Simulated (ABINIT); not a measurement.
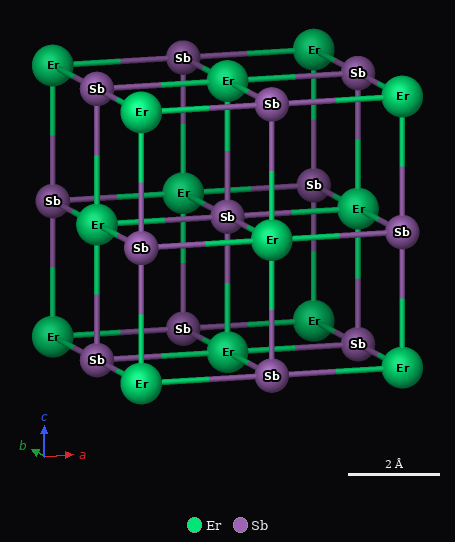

The structure (ball-and-stick view of the cell 4 times as large as that of the calculation, set on its symmetry axes, seen slightly off an axis). An atom can appear more than once, as a periodic image. Near neighbours in the periodic cell (some may lie outside the picture): Er has 6 Sb at 3.05 Å; Sb has 6 Er at 3.05 Å.

# Phonon calculation of ErSb (part 1 of 4)

System: ErSb (Fm-3m, 2 atoms in the cell).
Method: Kohn-Sham DFT of a periodic cell, LDA, JTH PAW LDA v2.0, spin-polarised (ABINIT 10.8.3).

The structure derives from an entry of the Crystallography Open Database.

Input file:
```
# Datasets
ndtset 2

# Pseudopotentials
pp_dirpath "./"
pseudos "Er.LDA_PW-JTH.xml, Sb.LDA_PW-JTH.xml"

# Structure
acell 3*1.0
rprim
     0.0000000000     5.7693338585     5.7693338585
     5.7693338585     0.0000000000     5.7693338585
     5.7693338585     5.7693338585     0.0000000000
ntypat 2
znucl 68 51
natom 2
typat 1 2
xred
            0.0            0.0            0.0
            1/2            1/2            1/2

# Plane-wave basis
ecut 15.0
pawecutdg 30.0

# k points
ngkpt 4 4 4
nshiftk 4
shiftk
     0.5000000000     0.5000000000     0.5000000000
     0.5000000000     0.0000000000     0.0000000000
     0.0000000000     0.5000000000     0.0000000000
     0.0000000000     0.0000000000     0.5000000000

# Exchange and correlation
ixc 7

# Bands and occupations
nband 31
occopt 3
tsmear 0.05 eV

# Spin
nsppol 2
spinat
     0.0000000000     0.0000000000     3.0000000000
     0.0000000000     0.0000000000     0.0000000000

# SCF cycle
nstep 80

# Output
prteig 0
prtebands 0
prtwf 0
prtden 0
prtpot 0

# Dataset 1: ground state
kptopt1 1
tolvrs1 1.0e-11
prtwf1 1
tolwfr1 1.0e-14
nbdbuf1 4
nline1 6

# Dataset 2: response at q = 0 to atomic displacements
rfphon2 1
rfatpol2 1 2
rfdir2 1 1 1
getwfk2 1
kptopt2 2
nqpt2 1
qpt2 0.0 0.0 0.0
tolvrs2 1.0e-8
```

File mrgddb.in:
```
merged_DDB
ErSb
2
runo_DS1_DDB
runo_DS2_DDB
```

File anaddb.abi:
```
ddb_filepath "merged_DDB"
output_file "anaddb.abo"
outdata_prefix "ana"
asr 2
chneut 0
dipdip 0
dieflag 0
enunit 0
eivec 1
nph1l 1
qph1l 0.0 0.0 0.0 1.0
```

Run as:
```bash
abinit run.abi > log 2>&1
mrgddb < mrgddb.in > mrgddb.log 2>&1
anaddb anaddb.abi > anaddb.log 2>&1
```

What the program printed:
```
.Version 10.8.3 of ABINIT
 DATASET    1 : space group Fm -3 m (#225); Bravais cF (face-center cubic)
================================================================================
 Values of the parameters that define the memory need for DATASET  1.
     intxc =       0    ionmov =       0      iscf =      17    lmnmax =      32
     lnmax =       8     mgfft =      30  mpssoang =       4    mqgrid =    3001
     natom =       2  nloc_mem =       2    nspden =       2   nspinor =       1
    nsppol =       2      nsym =      48    n1xccc =       1    ntypat =       2
    occopt =       3   xclevel =       1
       mpw =        1074          nfft =       27000          nkpt =          10
 PAW method is used; the additional fine FFT grid is defined by:
   mgfftf=        45    nfftf =     91125
================================================================================
================================================================================

 DATASET    2 : space group Fm -3 m (#225); Bravais cF (face-center cubic)
================================================================================
 Values of the parameters that define the memory need for DATASET  2 (RF).
     intxc =       0      iscf =       7    lmnmax =      32     lnmax =       8
     mgfft =      30  mpssoang =       4    mqgrid =    3001     natom =       2
  nloc_mem =       2    nspden =       2   nspinor =       1    nsppol =       2
      nsym =      48    n1xccc =       1    ntypat =       2    occopt =       3
   xclevel =       1
      nfft =       27000          nkpt =         128
================================================================================
================================================================================

--------------------------------------------------------------------------------
------------- Echo of variables that govern the present computation ------------
--------------------------------------------------------------------------------
 -outvars: echo values of preprocessed input variables --------
            acell      1.0000000000E+00  1.0000000000E+00  1.0000000000E+00 Bohr
              amu      1.67260000E+02  1.21753000E+02
             ecut      1.50000000E+01 Hartree
           getwfk1          0
           getwfk2          1
             iscf1         17
             iscf2          7
              ixc           7
           jdtset        1    2
                       outvar_i_n : Printing only first  50 k-points.
           kptopt1          1
           kptopt2          2
         kptrlatt        4   -4    4     -4    4    4     -4   -4    4
          kptrlen      4.61546709E+01
            natom           2
            nband1         31
            nband2         31
           nbdbuf1          4
           nbdbuf2          2
           ndtset           2
            ngfft          30      30      30
          ngfftdg          45      45      45
             nkpt1         10
             nkpt2        128
            nline1          6
            nline2          4
             nqpt1          0
             nqpt2          1
           nspden           2
           nsppol           2
            nstep          80
             nsym          48
           ntypat           2
                       prtocc : prtvol=0, do not print more k-points.
                       1.000000  1.000000  1.000000  1.000000  1.000000  1.000000
                       1.000000  1.000000  1.000000  1.000000  1.000000  1.000000
                       1.000000  1.000000  1.000000  1.000000  1.000000  1.000000
                       1.000000  0.000000  0.000000  0.000000  0.000000  0.000000
                       0.000000  0.000000  0.000000  0.000000  0.000000  0.000000
                       0.000000
                       1.000000  1.000000  1.000000  1.000000  1.000000  1.000000
                       1.000000  1.000000  1.000000  1.000000  1.000000  1.000000
                       1.000000  1.000000  1.000000  1.000000  1.000000  1.000000
                       1.000000  0.000000  0.000000  0.000000  0.000000  0.000000
                       0.000000  0.000000  0.000000  0.000000  0.000000  0.000000
                       0.000000
                       1.000000  1.000000  1.000000  1.000000  1.000000  1.000000
                       1.000000  1.000000  1.000000  1.000000  1.000000  1.000000
                       1.000000  1.000000  1.000000  1.000000  1.000000  1.000000
                       1.000000  0.000000  0.000000  0.000000  0.000000  0.000000
                       0.000000  0.000000  0.000000  0.000000  0.000000  0.000000
                       0.000000
                       1.000000  1.000000  1.000000  1.000000  1.000000  1.000000
                       1.000000  1.000000  1.000000  1.000000  1.000000  1.000000
                       1.000000  1.000000  1.000000  1.000000  1.000000  1.000000
                       1.000000  0.000000  0.000000  0.000000  0.000000  0.000000
                       0.000000  0.000000  0.000000  0.000000  0.000000  0.000000
                       0.000000
                       1.000000  1.000000  1.000000  1.000000  1.000000  1.000000
                       1.000000  1.000000  1.000000  1.000000  1.000000  1.000000
                       1.000000  1.000000  1.000000  1.000000  1.000000  1.000000
                       1.000000  0.000000  0.000000  0.000000  0.000000  0.000000
                       0.000000  0.000000  0.000000  0.000000  0.000000  0.000000
                       0.000000
                       1.000000  1.000000  1.000000  1.000000  1.000000  1.000000
                       1.000000  1.000000  1.000000  1.000000  1.000000  1.000000
                       1.000000  1.000000  1.000000  1.000000  1.000000  1.000000
                       1.000000  0.000000  0.000000  0.000000  0.000000  0.000000
                       0.000000  0.000000  0.000000  0.000000  0.000000  0.000000
                       0.000000
                       1.000000  1.000000  1.000000  1.000000  1.000000  1.000000
                       1.000000  1.000000  1.000000  1.000000  1.000000  1.000000
                       1.000000  1.000000  1.000000  1.000000  1.000000  1.000000
                       1.000000  0.000000  0.000000  0.000000  0.000000  0.000000
                       0.000000  0.000000  0.000000  0.000000  0.000000  0.000000
                       0.000000
                       1.000000  1.000000  1.000000  1.000000  1.000000  1.000000
                       1.000000  1.000000  1.000000  1.000000  1.000000  1.000000
                       1.000000  1.000000  1.000000  1.000000  1.000000  1.000000
                       1.000000  0.000000  0.000000  0.000000  0.000000  0.000000
                       0.000000  0.000000  0.000000  0.000000  0.000000  0.000000
                       0.000000
                       1.000000  1.000000  1.000000  1.000000  1.000000  1.000000
                       1.000000  1.000000  1.000000  1.000000  1.000000  1.000000
                       1.000000  1.000000  1.000000  1.000000  1.000000  1.000000
                       1.000000  0.000000  0.000000  0.000000  0.000000  0.000000
                       0.000000  0.000000  0.000000  0.000000  0.000000  0.000000
                       0.000000
                       1.000000  1.000000  1.000000  1.000000  1.000000  1.000000
                       1.000000  1.000000  1.000000  1.000000  1.000000  1.000000
                       1.000000  1.000000  1.000000  1.000000  1.000000  1.000000
                       1.000000  0.000000  0.000000  0.000000  0.000000  0.000000
                       0.000000  0.000000  0.000000  0.000000  0.000000  0.000000
                       0.000000
                       1.000000  1.000000  1.000000  1.000000  1.000000  1.000000
                       1.000000  1.000000  1.000000  1.000000  1.000000  1.000000
                       1.000000  1.000000  1.000000  1.000000  1.000000  1.000000
                       1.000000  0.000000  0.000000  0.000000  0.000000  0.000000
                       0.000000  0.000000  0.000000  0.000000  0.000000  0.000000
                       0.000000
                       1.000000  1.000000  1.000000  1.000000  1.000000  1.000000
                       1.000000  1.000000  1.000000  1.000000  1.000000  1.000000
                       1.000000  1.000000  1.000000  1.000000  1.000000  1.000000
                       1.000000  0.000000  0.000000  0.000000  0.000000  0.000000
                       0.000000  0.000000  0.000000  0.000000  0.000000  0.000000
                       0.000000
                       1.000000  1.000000  1.000000  1.000000  1.000000  1.000000
                       1.000000  1.000000  1.000000  1.000000  1.000000  1.000000
                       1.000000  1.000000  1.000000  1.000000  1.000000  1.000000
                       1.000000  0.000000  0.000000  0.000000  0.000000  0.000000
                       0.000000  0.000000  0.000000  0.000000  0.000000  0.000000
                       0.000000
                       1.000000  1.000000  1.000000  1.000000  1.000000  1.000000
                       1.000000  1.000000  1.000000  1.000000  1.000000  1.000000
                       1.000000  1.000000  1.000000  1.000000  1.000000  1.000000
                       1.000000  0.000000  0.000000  0.000000  0.000000  0.000000
                       0.000000  0.000000  0.000000  0.000000  0.000000  0.000000
                       0.000000
                       1.000000  1.000000  1.000000  1.000000  1.000000  1.000000
                       1.000000  1.000000  1.000000  1.000000  1.000000  1.000000
                       1.000000  1.000000  1.000000  1.000000  1.000000  1.000000
                       1.000000  0.000000  0.000000  0.000000  0.000000  0.000000
                       0.000000  0.000000  0.000000  0.000000  0.000000  0.000000
                       0.000000
                       1.000000  1.000000  1.000000  1.000000  1.000000  1.000000
                       1.000000  1.000000  1.000000  1.000000  1.000000  1.000000
                       1.000000  1.000000  1.000000  1.000000  1.000000  1.000000
                       1.000000  0.000000  0.000000  0.000000  0.000000  0.000000
                       0.000000  0.000000  0.000000  0.000000  0.000000  0.000000
                       0.000000
                       1.000000  1.000000  1.000000  1.000000  1.000000  1.000000
                       1.000000  1.000000  1.000000  1.000000  1.000000  1.000000
                       1.000000  1.000000  1.000000  1.000000  1.000000  1.000000
                       1.000000  0.000000  0.000000  0.000000  0.000000  0.000000
                       0.000000  0.000000  0.000000  0.000000  0.000000  0.000000
                       0.000000
                       1.000000  1.000000  1.000000  1.000000  1.000000  1.000000
                       1.000000  1.000000  1.000000  1.000000  1.000000  1.000000
                       1.000000  1.000000  1.000000  1.000000  1.000000  1.000000
                       1.000000  0.000000  0.000000  0.000000  0.000000  0.000000
                       0.000000  0.000000  0.000000  0.000000  0.000000  0.000000
                       0.000000
                       1.000000  1.000000  1.000000  1.000000  1.000000  1.000000
                       1.000000  1.000000  1.000000  1.000000  1.000000  1.000000
                       1.000000  1.000000  1.000000  1.000000  1.000000  1.000000
                       1.000000  0.000000  0.000000  0.000000  0.000000  0.000000
                       0.000000  0.000000  0.000000  0.000000  0.000000  0.000000
                       0.000000
                       1.000000  1.000000  1.000000  1.000000  1.000000  1.000000
                       1.000000  1.000000  1.000000  1.000000  1.000000  1.000000
                       1.000000  1.000000  1.000000  1.000000  1.000000  1.000000
                       1.000000  0.000000  0.000000  0.000000  0.000000  0.000000
                       0.000000  0.000000  0.000000  0.000000  0.000000  0.000000
                       0.000000
                       1.000000  1.000000  1.000000  1.000000  1.000000  1.000000
                       1.000000  1.000000  1.000000  1.000000  1.000000  1.000000
                       1.000000  1.000000  1.000000  1.000000  1.000000  1.000000
                       1.000000  0.000000  0.000000  0.000000  0.000000  0.000000
                       0.000000  0.000000  0.000000  0.000000  0.000000  0.000000
                       0.000000
                       1.000000  1.000000  1.000000  1.000000  1.000000  1.000000
                       1.000000  1.000000  1.000000  1.000000  1.000000  1.000000
                       1.000000  1.000000  1.000000  1.000000  1.000000  1.000000
                       1.000000  0.000000  0.000000  0.000000  0.000000  0.000000
                       0.000000  0.000000  0.000000  0.000000  0.000000  0.000000
                       0.000000
                       1.000000  1.000000  1.000000  1.000000  1.000000  1.000000
                       1.000000  1.000000  1.000000  1.000000  1.000000  1.000000
                       1.000000  1.000000  1.000000  1.000000  1.000000  1.000000
                       1.000000  0.000000  0.000000  0.000000  0.000000  0.000000
                       0.000000  0.000000  0.000000  0.000000  0.000000  0.000000
                       0.000000
                       1.000000  1.000000  1.000000  1.000000  1.000000  1.000000
                       1.000000  1.000000  1.000000  1.000000  1.000000  1.000000
                       1.000000  1.000000  1.000000  1.000000  1.000000  1.000000
                       1.000000  0.000000  0.000000  0.000000  0.000000  0.000000
                       0.000000  0.000000  0.000000  0.000000  0.000000  0.000000
                       0.000000
                       1.000000  1.000000  1.000000  1.000000  1.000000  1.000000
                       1.000000  1.000000  1.000000  1.000000  1.000000  1.000000
                       1.000000  1.000000  1.000000  1.000000  1.000000  1.000000
                       1.000000  0.000000  0.000000  0.000000  0.000000  0.000000
                       0.000000  0.000000  0.000000  0.000000  0.000000  0.000000
                       0.000000
                       1.000000  1.000000  1.000000  1.000000  1.000000  1.000000
                       1.000000  1.000000  1.000000  1.000000  1.000000  1.000000
                       1.000000  1.000000  1.000000  1.000000  1.000000  1.000000
                       1.000000  0.000000  0.000000  0.000000  0.000000  0.000000
                       0.000000  0.000000  0.000000  0.000000  0.000000  0.000000
                       0.000000
                       1.000000  1.000000  1.000000  1.000000  1.000000  1.000000
                       1.000000  1.000000  1.000000  1.000000  1.000000  1.000000
                       1.000000  1.000000  1.000000  1.000000  1.000000  1.000000
                       1.000000  0.000000  0.000000  0.000000  0.000000  0.000000
                       0.000000  0.000000  0.000000  0.000000  0.000000  0.000000
                       0.000000
                       1.000000  1.000000  1.000000  1.000000  1.000000  1.000000
                       1.000000  1.000000  1.000000  1.000000  1.000000  1.000000
                       1.000000  1.000000  1.000000  1.000000  1.000000  1.000000
                       1.000000  0.000000  0.000000  0.000000  0.000000  0.000000
                       0.000000  0.000000  0.000000  0.000000  0.000000  0.000000
                       0.000000
                       1.000000  1.000000  1.000000  1.000000  1.000000  1.000000
                       1.000000  1.000000  1.000000  1.000000  1.000000  1.000000
                       1.000000  1.000000  1.000000  1.000000  1.000000  1.000000
                       1.000000  0.000000  0.000000  0.000000  0.000000  0.000000
                       0.000000  0.000000  0.000000  0.000000  0.000000  0.000000
                       0.000000
                       1.000000  1.000000  1.000000  1.000000  1.000000  1.000000
                       1.000000  1.000000  1.000000  1.000000  1.000000  1.000000
                       1.000000  1.000000  1.000000  1.000000  1.000000  1.000000
                       1.000000  0.000000  0.000000  0.000000  0.000000  0.000000
                       0.000000  0.000000  0.000000  0.000000  0.000000  0.000000
                       0.000000
                       1.000000  1.000000  1.000000  1.000000  1.000000  1.000000
                       1.000000  1.000000  1.000000  1.000000  1.000000  1.000000
                       1.000000  1.000000  1.000000  1.000000  1.000000  1.000000
                       1.000000  0.000000  0.000000  0.000000  0.000000  0.000000
                       0.000000  0.000000  0.000000  0.000000  0.000000  0.000000
                       0.000000
                       1.000000  1.000000  1.000000  1.000000  1.000000  1.000000
                       1.000000  1.000000  1.000000  1.000000  1.000000  1.000000
                       1.000000  1.000000  1.000000  1.000000  1.000000  1.000000
                       1.000000  0.000000  0.000000  0.000000  0.000000  0.000000
                       0.000000  0.000000  0.000000  0.000000  0.000000  0.000000
                       0.000000
                       1.000000  1.000000  1.000000  1.000000  1.000000  1.000000
                       1.000000  1.000000  1.000000  1.000000  1.000000  1.000000
                       1.000000  1.000000  1.000000  1.000000  1.000000  1.000000
                       1.000000  0.000000  0.000000  0.000000  0.000000  0.000000
                       0.000000  0.000000  0.000000  0.000000  0.000000  0.000000
                       0.000000
                       1.000000  1.000000  1.000000  1.000000  1.000000  1.000000
                       1.000000  1.000000  1.000000  1.000000  1.000000  1.000000
                       1.000000  1.000000  1.000000  1.000000  1.000000  1.000000
                       1.000000  0.000000  0.000000  0.000000  0.000000  0.000000
                       0.000000  0.000000  0.000000  0.000000  0.000000  0.000000
                       0.000000
```

The LDA phonon run behind this took 25 min on one thread of Arm Neoverse V1. The host was shared with other jobs.
